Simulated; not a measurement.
# CH3ClFMoNO: a spread of methods and bases, part 2 of 2

Gaussian basis; the settings change from run to run. The steps go on from the part before.

## (6) rPW86-PBE/ANO-RCC-VTZP

Options: D3(BJ) dispersion.

in.yaml

```yaml
crystal:
  periodic: [false, false, false]
  atoms:
    - {symbol: C, position_ang: [0.058066, -1.145655, 1.066968]}
    - {symbol: N, position_ang: [0.268952, 0.066185, 0.361527]}
    - {symbol: Mo, position_ang: [0.047722, 1.035639, -1.031197]}
    - {symbol: O, position_ang: [-0.777082, 0.080911, -2.122732]}
    - {symbol: F, position_ang: [1.723198, 1.514346, -1.668539]}
    - {symbol: Cl, position_ang: [-1.246703, 2.790464, -0.414213]}
    - {symbol: H, position_ang: [1.020037, -1.572850, 1.365508]}
    - {symbol: H, position_ang: [-0.485133, -1.871779, 0.451568]}
    - {symbol: H, position_ang: [-0.520455, -0.943562, 1.973910]}
basis:
  gaussian: {orbitals: ANO-RCC-VTZP}
hamiltonian: {xc: {name: rPW86-PBE}, dispersion: d3bj}
output: {forces: true}
```

Started as:

```console
$ dft run in.yaml --threads 4 --pin off --events-out ev --progress --plain --max-ram 11315MiB
```

The program printed:

```text
Functional definition: rPW86-PBE
  name "rPW86-PBE"
  cite "Murray, Lee & Langreth, J. Chem. Theory Comput. 5, 2754 (2009) doi:10.1021/ct900365q"
  cite "Perdew, Burke & Ernzerhof, Phys. Rev. Lett. 77, 3865 (1996) doi:10.1103/PhysRevLett.77.3865"
  parent pbe
  exchange = rpw86_x
  correlation = pbe_c
1970 factors; their error is unknown
mean field evaluation 1: about -130108.6450 eV, gradient 1.2e2 eV
mean field evaluation 2: about -129701.1960 eV, gradient 4.1e2 eV
mean field evaluation 4: about -130114.7012 eV, gradient 1.1e2 eV
mean field evaluation 8: about -130135.9451 eV, gradient 3.1e0 eV
mean field evaluation 16: about -130135.9290 eV, gradient 2.0e-2 eV
mean field -130135.92898856 eV, -4782.4071810287 hartree, gradient 8.9e-6 eV, S^2 0.000000; 0 other end points of the search recorded, 0 dependent functions left out
the calculation of the forces begins
reference -130135.92915213 eV, -4782.4071870398 hartree; 46, 46 occupied and 218, 218 virtual orbitals, 1970 factors
Total energy: -130136.17663141 eV, -4782.4162817356 hartree
Relativity: scalar
Atom 0 at     0.058066    -1.145655     1.066968 Å, force    -0.028679    -0.252932     0.181702 eV/Å
Atom 1 at     0.268952     0.066185     0.361527 Å, force     0.299190    -0.557811     1.132618 eV/Å
Atom 2 at     0.047722     1.035639    -1.031197 Å, force     0.141445     1.334827     0.100582 eV/Å
Atom 3 at    -0.777082     0.080911    -2.122732 Å, force    -0.956416    -1.117354    -1.304433 eV/Å
Atom 4 at     1.723198     1.514346    -1.668539 Å, force     0.943165     0.269777    -0.371355 eV/Å
Atom 5 at    -1.246703     2.790464    -0.414213 Å, force    -0.362599     0.512620     0.163562 eV/Å
Atom 6 at     1.020037    -1.572850     1.365508 Å, force     0.072130    -0.073137     0.042298 eV/Å
Atom 7 at    -0.485133    -1.871779     0.451568 Å, force    -0.052345    -0.094645    -0.038356 eV/Å
Atom 8 at    -0.520455    -0.943562     1.973910 Å, force    -0.055890    -0.021346     0.093381 eV/Å
Dipole moment:     0.018331    -0.390085     0.465213 e Å
```

Run time: 9.5 s. Hardware: 4 threads of Intel Xeon 6975P-C, shared host; peak memory 0.77 GiB.

Largest force 1.966 eV/Å, dipole 2.92 D.

## (7) rPW86-PBE/def2-mTZVPP

Set apart from the defaults: atoms shaken by 0.15 Å, rVV10 dispersion.

in.yaml

```yaml
crystal:
  periodic: [false, false, false]
  atoms:
    - {symbol: C, position_ang: [0.175996, -1.348275, 0.975621]}
    - {symbol: N, position_ang: [0.096342, -0.068168, 0.787082]}
    - {symbol: Mo, position_ang: [0.132310, 1.308639, -1.034574]}
    - {symbol: O, position_ang: [-0.741848, 0.271474, -2.107699]}
    - {symbol: F, position_ang: [1.716397, 1.485871, -1.224129]}
    - {symbol: Cl, position_ang: [-1.394754, 2.856860, -0.121486]}
    - {symbol: H, position_ang: [1.186711, -1.367008, 1.159750]}
    - {symbol: H, position_ang: [-0.468777, -1.782572, 0.577948]}
    - {symbol: H, position_ang: [-0.716116, -1.122072, 2.272588]}
basis:
  gaussian: {orbitals: def2-mTZVPP}
hamiltonian: {xc: {name: rPW86-PBE}, dispersion: rvv10}
output: {forces: true}
```

Same command.

The program printed:

```text
Functional definition: rPW86-PBE+rVV10
  name "rPW86-PBE+rVV10"
  cite "Murray, Lee & Langreth, J. Chem. Theory Comput. 5, 2754 (2009) doi:10.1021/ct900365q"
  cite "Perdew, Burke & Ernzerhof, Phys. Rev. Lett. 77, 3865 (1996) doi:10.1103/PhysRevLett.77.3865"
  cite "Vydrov & Van Voorhis, J. Chem. Phys. 133, 244103 (2010) doi:10.1063/1.3521275"
  cite "Sabatini, Gorni & de Gironcoli, Phys. Rev. B 87, 041108(R) (2013) doi:10.1103/PhysRevB.87.041108"
  parent "pbe"
  exchange = rpw86_x
  correlation = pbe_c + rvv10(6.3, 0.0093)
1372 factors; their error is unknown
mean field evaluation 1: about -21692.0811 eV, gradient 1.5e2 eV
mean field evaluation 2: about -20914.0672 eV, gradient 4.6e2 eV
mean field evaluation 4: about -21710.8771 eV, gradient 1.2e2 eV
mean field evaluation 8: about -21738.1298 eV, gradient 2.4e1 eV
mean field evaluation 16: about -21739.5010 eV, gradient 2.1e-1 eV
mean field -21739.50114136 eV, -798.9119313819 hartree, gradient 2.5e-5 eV, S^2 0.000000; 2 other end points of the search recorded, 0 dependent functions left out
the calculation of the forces begins
reference -21739.50129690 eV, -798.9119370979 hartree; 32, 32 occupied and 134, 134 virtual orbitals, 1372 factors
Total energy: -21739.50129690 eV, -798.9119370979 hartree
Atom 0 at     0.175996    -1.348275     0.975621 Å, force     4.939484     6.984407     8.654207 eV/Å
Atom 1 at     0.096342    -0.068168     0.787082 Å, force     0.526472     8.559181    -4.743872 eV/Å
Atom 2 at     0.132310     1.308639    -1.034574 Å, force   -17.259751    -5.909057     6.470219 eV/Å
Atom 3 at    -0.741848     0.271474    -2.107699 Å, force     0.921568     0.616944    -0.428296 eV/Å
Atom 4 at     1.716397     1.485871    -1.224129 Å, force    15.306786     2.108311    -2.307935 eV/Å
Atom 5 at    -1.394754     2.856860    -0.121486 Å, force     0.470502     0.142490    -0.311209 eV/Å
Atom 6 at     1.186711    -1.367008     1.159750 Å, force     2.585685    -2.593718     0.953805 eV/Å
Atom 7 at    -0.468777    -1.782572     0.577948 Å, force    -9.315551    -8.784505    -6.728079 eV/Å
Atom 8 at    -0.716116    -1.122072     2.272588 Å, force     1.824803    -1.124052    -1.558840 eV/Å
Dipole moment:     0.524772    -0.317636     0.038969 e Å
```

It took 4.4 s on 4 threads of Intel Xeon 6975P-C, shared host.

Largest force 19.357 eV/Å, dipole 2.95 D.

## (8) RPBE/STO-3G

Options: a grid of angular degree 23.

in.yaml

```yaml
crystal:
  periodic: [false, false, false]
  atoms:
    - {symbol: C, position_ang: [0.058066, -1.145655, 1.066968]}
    - {symbol: N, position_ang: [0.268952, 0.066185, 0.361527]}
    - {symbol: Mo, position_ang: [0.047722, 1.035639, -1.031197]}
    - {symbol: O, position_ang: [-0.777082, 0.080911, -2.122732]}
    - {symbol: F, position_ang: [1.723198, 1.514346, -1.668539]}
    - {symbol: Cl, position_ang: [-1.246703, 2.790464, -0.414213]}
    - {symbol: H, position_ang: [1.020037, -1.572850, 1.365508]}
    - {symbol: H, position_ang: [-0.485133, -1.871779, 0.451568]}
    - {symbol: H, position_ang: [-0.520455, -0.943562, 1.973910]}
basis:
  gaussian: {orbitals: STO-3G, final_grid: {core_spheres: 8, valence_spheres: 7, degree: 23}}
hamiltonian: {xc: {name: RPBE}}
```

Launched as before.

The program printed:

```text
Functional definition: RPBE
  name "RPBE"
  cite "Hammer, Hansen & Nørskov, Phys. Rev. B 59, 7413 (1999) doi:10.1103/PhysRevB.59.7413"
  cite "Perdew, Burke & Ernzerhof, Phys. Rev. Lett. 77, 3865 (1996) doi:10.1103/PhysRevLett.77.3865"
  parameter kappa = 0.804
  parameter beta = 0.06672455060314922
  exchange = rpbe_x(kappa = kappa, mu = beta*pi^2/3)
  correlation = pbe_c(beta = beta)
762 factors; integrals over basis functions are off by at most 4.0e-4 eV
mean field evaluation 1: about -126771.4433 eV, gradient 6.0e1 eV
mean field evaluation 2: about -126576.0389 eV, gradient 2.5e2 eV
mean field evaluation 4: about -126779.5467 eV, gradient 2.2e1 eV
mean field evaluation 8: about -126780.9004 eV, gradient 1.8e0 eV
mean field evaluation 16: about -126780.8044 eV, gradient 1.8e-3 eV
mean field -126780.80444338 eV, -4659.1086281785 hartree, gradient 2.4e-5 eV, S^2 0.000000; 0 other end points of the search recorded, 0 dependent functions left out
reference -126780.80446513 eV, -4659.1086289778 hartree; 46, 46 occupied and 13, 13 virtual orbitals, 762 factors
Total energy: -126780.80446513 eV, -4659.1086289778 hartree
```

Run time: 0.35 s. Hardware: 4 threads of Intel Xeon 6975P-C, shared host.

## (9) MP2/STO-3G

Set apart from the defaults: atoms shaken by 0.08 Å.

in.yaml

```yaml
crystal:
  periodic: [false, false, false]
  atoms:
    - {symbol: C, position_ang: [0.011983, -1.179117, 0.975095]}
    - {symbol: N, position_ang: [0.222636, 0.004664, 0.366487]}
    - {symbol: Mo, position_ang: [-0.079116, 0.980103, -1.005792]}
    - {symbol: O, position_ang: [-0.758728, -0.014912, -2.202481]}
    - {symbol: F, position_ang: [1.801982, 1.596008, -1.644452]}
    - {symbol: Cl, position_ang: [-1.175608, 2.819107, -0.277946]}
    - {symbol: H, position_ang: [1.084321, -1.390614, 1.250734]}
    - {symbol: H, position_ang: [-0.440593, -1.855730, 0.386295]}
    - {symbol: H, position_ang: [-0.474648, -0.822465, 1.954623]}
basis:
  gaussian: {orbitals: STO-3G}
hamiltonian: {xc: {name: HF}}
correlation: {method: mp2}
output: {forces: true}
```

The command is unchanged.

The program printed:

```text
Functional definition: HF
  name "HF"
  cite "Fock, Z. Phys. 61, 126 (1930) doi:10.1007/BF01340294"
  parent pbe
  exchange = exact_x
  correlation = 0
764 factors; integrals over basis functions are off by at most 3.2e-4 eV
mean field evaluation 1: about -126664.5692 eV, gradient 7.0e1 eV
mean field evaluation 2: about -126664.7005 eV, gradient 7.0e1 eV
mean field evaluation 4: about -126679.5694 eV, gradient 1.1e1 eV
mean field evaluation 8: about -126680.0099 eV, gradient 4.3e-1 eV
mean field evaluation 16: about -126680.0092 eV, gradient 2.0e-6 eV
mean field -126680.00915570 eV, -4655.4044696778 hartree, gradient 2.0e-6 eV, S^2 0.000000; 0 other end points of the search recorded, 0 dependent functions left out; unrestricted orbitals would lower it
23 core orbitals not correlated: weight in the atoms' cores, before any rotation towards them, 0.999 or more for the frozen orbitals, at most 0.000 for the correlated occupied ones
reference -126680.00915570 eV, -4655.4044696778 hartree; 23, 23 occupied and 13, 13 virtual orbitals, 764 factors
second order -14.18480615 eV of doubles, -0.00000000 eV of singles
the calculation of the forces begins
Total energy: -126694.19396185 eV, -4655.9257516891 hartree
Atom 0 at     0.011983    -1.179117     0.975095 Å, force     3.682843     0.055579     8.759012 eV/Å
Atom 1 at     0.222636     0.004664     0.366487 Å, force    -0.280682     7.494958    -5.532970 eV/Å
Atom 2 at    -0.079116     0.980103    -1.005792 Å, force     7.125701     2.173253    -1.637208 eV/Å
Atom 3 at    -0.758728    -0.014912    -2.202481 Å, force    -0.412397    -0.011603     0.177279 eV/Å
Atom 4 at     1.801982     1.596008    -1.644452 Å, force    -5.367584    -1.916256     1.542654 eV/Å
Atom 5 at    -1.175608     2.819107    -0.277946 Å, force    -0.836270     0.431583    -0.027670 eV/Å
Atom 6 at     1.084321    -1.390614     1.250734 Å, force    -0.925868    -1.919353     0.300393 eV/Å
Atom 7 at    -0.440593    -1.855730     0.386295 Å, force    -2.756616    -4.262660    -2.589382 eV/Å
Atom 8 at    -0.474648    -0.822465     1.954623 Å, force    -0.229127    -2.045502    -0.992108 eV/Å
Dipole moment:    -0.037450    -0.885579    -0.035018 e Å
```

Run time: 0.75 s. Hardware: 4 threads of Intel Xeon 6975P-C, shared host.

Largest force 9.502 eV/Å, dipole 4.26 D.

## (10) The runs in one table

| level | charge | multiplicity | geometry | functions | energy (eV) | time |
| --- | --- | --- | --- | --- | --- | --- |
| HSE06/def2-TZVP | 0 | 1 | relaxed, point charge | 219 | -21713.894 | 2.7 s |
| PBE0-DH/def2-TZVP | 0 | 1 | relaxed | 219 | -21751.393 | 10 s |
| r2SCAN50/def2-mTZVP | 1 | 2 | relaxed | 145 | -21705.208 | 29 s |
| B3LYP/def2-mTZVP | 1 | 2 | relaxed | 145 | -21716.988 | 4.6 s |
| rPW86-PBE/ANO-RCC-VTZP | 0 | 1 | relaxed | 264 | -130136.177 | 9.5 s |
| rPW86-PBE/def2-mTZVPP | 0 | 1 | shaken | 166 | -21739.501 | 4.4 s |
| RPBE/STO-3G | 0 | 1 | relaxed | 59 | -126780.804 | 0.35 s |
| MP2/STO-3G | 0 | 1 | shaken | 59 | -126694.194 | 0.75 s |

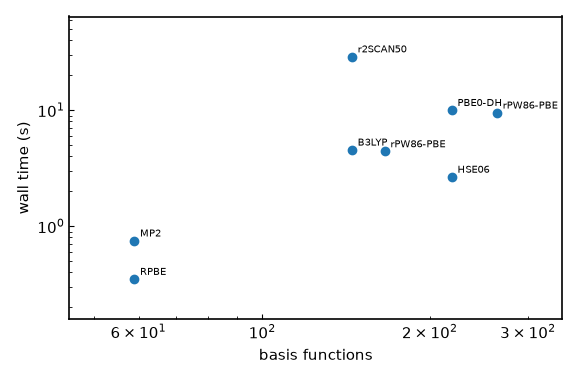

Wall time against the number of basis functions (shared host).

## (11) What came out

What follows sums up all 2 parts.

| quantity | value |
| --- | --- |
| runs | 8 |
| quickest | RPBE/STO-3G, 0.35 s |
| slowest | r2SCAN50/def2-mTZVP, 29 s |
| spread of total energies, same state and geometry | 108384.8 eV |

In words: Run time spans a factor of 83, from RPBE/STO-3G to r2SCAN50/def2-mTZVP. The jobs differ in tasks and options as well as level. Total energies at one charge and spin differ by 108385 eV between levels, so only differences within one level mean anything. Some of these runs are scalar-relativistic and others not, which shifts the totals of all-electron atoms past neon by several eV an atom and more; core potentials, where a basis has them, take the core out of the total altogether. At the PBE0-D4/def2-TZVP geometry and in the same state, the sound runs without point charges leave forces up to 1.97 eV/Å (rPW86-PBE/ANO-RCC-VTZP), against 19.4 eV/Å where the atoms were moved.
